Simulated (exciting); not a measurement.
**Li3BrO: the Br K edge from the Bethe–Salpeter equation**

Aim: the Br K absorption edge of Li3BrO with the electron–hole interaction treated explicitly, and what each term of the kernel does.

Calculated with exciting sodium; X-ray absorption, core-level Bethe-Salpeter equation, exchange and statically screened direct term, Tamm-Dancoff, all-electron LAPW+lo LDA.

### Step 1. The starting structure

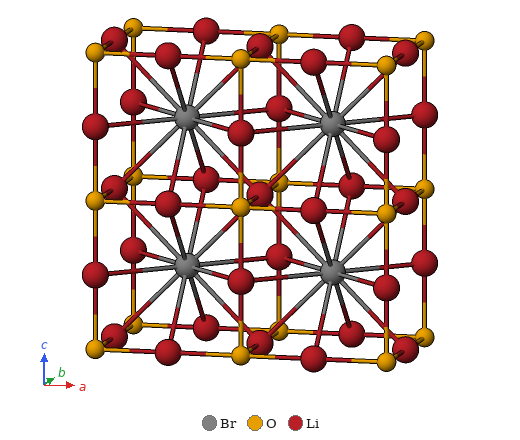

The cell as given, slightly off an axis (bromine grey, oxygen orange, lithium red). 2×1×2 cells are drawn. Some periodic images of atoms are drawn too.

As a file:

```xyz
5
Lattice="4.0560 0.0000 0.0000 0.0000 4.0560 0.0000 0.0000 0.0000 4.0560" Properties=species:S:1:pos:R:3 pbc="T T T"
Br    2.0280    2.0280    2.0280
O     0.0000    0.0000    0.0000
Li    0.0000    0.0000    2.0280
Li    0.0000    2.0280    0.0000
Li    2.0280    0.0000    0.0000
```

Differences between curves are given as r.m.s. difference over r.m.s. height.

### Step 2. Ground state

The species files are the program's own, with muffin-tin radii set in the input.

The input, input.xml:

```
<input>
  <title>Li3BrO</title>
  <structure speciespath="." autormt="false" epslat="1.0e-5">
    <crystal>
      <basevect>7.6647291601 0.0000000000 0.0000000000</basevect>
      <basevect>0.0000000000 7.6647291601 0.0000000000</basevect>
      <basevect>0.0000000000 0.0000000000 7.6647291601</basevect>
    </crystal>
    <species speciesfile="Br.xml" rmt="2.300">
      <atom coord="0.5000000000 0.5000000000 0.5000000000"/>
    </species>
    <species speciesfile="O.xml" rmt="1.813">
      <atom coord="0.0000000000 0.0000000000 0.0000000000"/>
    </species>
    <species speciesfile="Li.xml" rmt="1.904">
      <atom coord="0.0000000000 0.0000000000 0.5000000000"/>
      <atom coord="0.0000000000 0.5000000000 0.0000000000"/>
      <atom coord="0.5000000000 0.0000000000 0.0000000000"/>
    </species>
  </structure>
  <groundstate do="fromscratch" xctype="LDA_PW" ngridk="4 4 4" rgkmax="7" gmaxvr="14" nempty="8" swidth="0.001" maxscl="100" epsengy="1e-5"/>
</input>
```

Launch:

```console
$ OMP_NUM_THREADS=1 mpirun -n 4 exciting
```

What it wrote:

```text
EXCITING SODIUM started
********************************************************************************
* Ground-state run starting from atomic densities                              *
********************************************************************************
+ Starting initialization                                                      +
 Lattice vectors (cartesian) :
      7.6647291601      0.0000000000      0.0000000000
      0.0000000000      7.6647291601      0.0000000000
      0.0000000000      0.0000000000      7.6647291601
 Reciprocal lattice vectors (cartesian) :
      0.8197530762      0.0000000000      0.0000000000
      0.0000000000      0.8197530762      0.0000000000
      0.0000000000      0.0000000000      0.8197530762
 Unit cell volume                           :     450.2880689715
 Brillouin zone volume                      :       0.5508700553
 Species :    1 (Br)
     parameters loaded from                 :    Br.xml
     name                                   :    bromine
     nuclear charge                         :     -35.00000000
     electronic charge                      :      35.00000000
     atomic mass                            :  145656.08150000
     muffin-tin radius                      :       2.30000000
     # of radial points in muffin-tin       :     350
     atomic positions (lattice) :
       1 :   0.00000000  0.00000000  0.00000000
 Species :    2 (O)
     parameters loaded from                 :    O.xml
     name                                   :    oxygen
     nuclear charge                         :      -8.00000000
     electronic charge                      :       8.00000000
     atomic mass                            :   29165.12203000
     muffin-tin radius                      :       1.81300000
     # of radial points in muffin-tin       :     250
     atomic positions (lattice) :
       1 :   0.50000000  0.50000000  0.50000000
 Species :    3 (Li)
     parameters loaded from                 :    Li.xml
     name                                   :    lithium
     nuclear charge                         :      -3.00000000
     electronic charge                      :       3.00000000
     atomic mass                            :   12652.66897000
     muffin-tin radius                      :       1.90400000
     # of radial points in muffin-tin       :     250
     atomic positions (lattice) :
       1 :   0.50000000  0.50000000  0.00000000
       2 :   0.50000000  0.00000000  0.50000000
       3 :   0.00000000  0.50000000  0.50000000
 Total number of atoms per unit cell        :       5
 Spin treatment                             :    spin-unpolarised
 Number of Bravais lattice symmetries       :      48
 Number of crystal symmetries               :      48
 k-point grid                               :       4    4    4
 Total number of k-points                   :      10
 k-point set is reduced with crystal symmetries
 R^MT_min * |G+k|_max (rgkmax)              :       7.00000000
 Species with R^MT_min                      :       2 (O)
 Maximum |G+k| for APW functions            :       3.86100386
 Maximum |G| for potential and density      :      14.00000000
 G-vector grid sizes                        :      36    36    36
 Total number of G-vectors                  :   20815
 Maximum angular momentum used for
     APW functions                          :       8
     computing H and O matrix elements      :       8
     potential and density                  :       8
     inner part of muffin-tin               :       2
 Total nuclear charge                       :     -52.00000000
 Total electronic charge                    :      52.00000000
 Total core charge                          :      20.00000000
 Total valence charge                       :      32.00000000
 Number of empty states                     :       8
 Total number of valence states             :      25
 Maximum Hamiltonian size                   :     486
 Maximum number of plane-waves              :     461
 Total number of local-orbitals             :      25
 Exchange-correlation type                  :       3
     Perdew-Wang, Phys. Rev. B 45, 13244 (1992)
 Smearing scheme                            :    Gaussian
 Smearing width                             :       0.00100000
 Using multisecant Broyden potential mixing
+ Ending initialization                                                        +
********************************************************************************
* Groundstate module started                                                   *
********************************************************************************
 Output level for this task is set to normal
+ Self-consistent loop started                                                 +
 Density and potential initialised from atomic data
+ SCF iteration number :    1                                                  +
 Total energy                               :     -2700.10035608
 _______________________________________________________________
 Fermi energy                               :         0.10289453
 Kinetic energy                             :      2766.65103561
 Coulomb energy                             :     -5363.98888989
 Exchange energy                            :       -98.47142637
 Correlation energy                         :        -4.29107542
 DOS at Fermi energy (states/Ha/cell)       :         0.00000000
 Electron charges :
     core                                   :        20.00000000
     core leakage                           :         0.00004896
     valence                                :        32.00000000
     interstitial                           :         4.07703582
     charge in muffin-tin spheres :
                  atom     1    Br          :        32.99234812
                  atom     2     O          :         8.44456467
                  atom     3    Li          :         2.16201713
                  atom     4    Li          :         2.16201713
                  atom     5    Li          :         2.16201713
     total charge in muffin-tins            :        47.92296418
     total charge                           :        52.00000000
 Estimated fundamental gap                  :         0.16276050
        valence-band maximum at    6      0.5000  0.5000  0.0000
     conduction-band minimum at    1      0.0000  0.0000  0.0000
[... further iterations ...]
| Convergence targets achieved. Performing final SCF iteration                 +
 Total energy                               :     -2700.67152569
 _______________________________________________________________
 Fermi energy                               :         0.11978713
 Kinetic energy                             :      2764.76744493
 Coulomb energy                             :     -5363.04709761
 Exchange energy                            :       -98.11690094
 Correlation energy                         :        -4.27497208
 DOS at Fermi energy (states/Ha/cell)       :         0.00000000
 Electron charges :
     core                                   :        20.00000000
     core leakage                           :         0.00004832
     valence                                :        32.00000000
     interstitial                           :         4.43430326
     charge in muffin-tin spheres :
                  atom     1    Br          :        33.25222489
                  atom     2     O          :         7.67259943
                  atom     3    Li          :         2.21362414
                  atom     4    Li          :         2.21362414
                  atom     5    Li          :         2.21362414
     total charge in muffin-tins            :        47.56569674
     total charge                           :        52.00000000
 Estimated fundamental gap                  :         0.14563151
        valence-band maximum at    6      0.5000  0.5000  0.0000
     conduction-band minimum at    1      0.0000  0.0000  0.0000
+ Self-consistent loop stopped                                                 +
 STATE.OUT is written
********************************************************************************
* Groundstate module stopped                                                   *
********************************************************************************
 Total time spent (seconds)                 :        38.88
- CAUTION! Warnings have been written in file WARNING.OUT !                    -
| EXCITING SODIUM stopped                                                      =
```

Elapsed: 40 s, on 4 MPI ranks of Intel Xeon at 2.70GHz, shared host.

The warnings file holds hints only, no warning.

The mesh shows a gap of 3.96 eV. Core levels (Dirac, from the valence top):

```csv
atom,level,energy (eV)
Br,2s1/2,-1723.0
Br,2p1/2,-1552.5
Br,2p3/2,-1505.0
Br,3s1/2,-230.4
Br,3p1/2,-171.1
Br,3p3/2,-164.3
O,1s1/2,-499.1
```

### Step 3. A richer basis for the empty states

Each species file gets more local orbitals, built from u and its energy derivative at 0.15 Ha and u at 0.9 Ha.

input.xml is that of step 2.

The input, SPECIES.xml, added lines:

```
<lo l="L">  <!-- L = 0, 1, 2 -->
  <wf matchingOrder="0" trialEnergy="0.1500" searchE="false"/>
  <wf matchingOrder="1" trialEnergy="0.1500" searchE="false"/>
  <wf matchingOrder="0" trialEnergy="0.9000" searchE="false"/>
</lo>
```

Launch:

```console
$ OMP_NUM_THREADS=1 mpirun -n 4 exciting
```

What it wrote:

```text
EXCITING SODIUM started
********************************************************************************
* Ground-state run starting from atomic densities                              *
********************************************************************************
+ Starting initialization                                                      +
[... lattice and species ...]
 Spin treatment                             :    spin-unpolarised
 Number of Bravais lattice symmetries       :      48
[...]
+ Self-consistent loop stopped                                                 +
 STATE.OUT is written
********************************************************************************
* Groundstate module stopped                                                   *
********************************************************************************
 Total time spent (seconds)                 :        33.85
- CAUTION! Warnings have been written in file WARNING.OUT !                    -
| EXCITING SODIUM stopped                                                      =
[key lines of the parts left out:]
Total energy                               :     -2700.67226676
Fermi energy                               :         0.12000560
```

Elapsed: 36 s, on 4 MPI ranks.

Against the first ground state the total energy moves by -4 meV an atom and the gap by -0.01 eV.

(Part 1 of 3 ends here.)

[Banner, clock and machine lines of the logs are left out without a mark of their own.]

[Logs are printed without paths, hosts, clocks, repeated set-up lines and the standing remarks that a program may print on its own settings, such as how far it seeks lower states.]

[Hosts, paths, dates, database ids (printed as entryN), source tags and the programs' standing remarks are cut or masked in the printed files.]
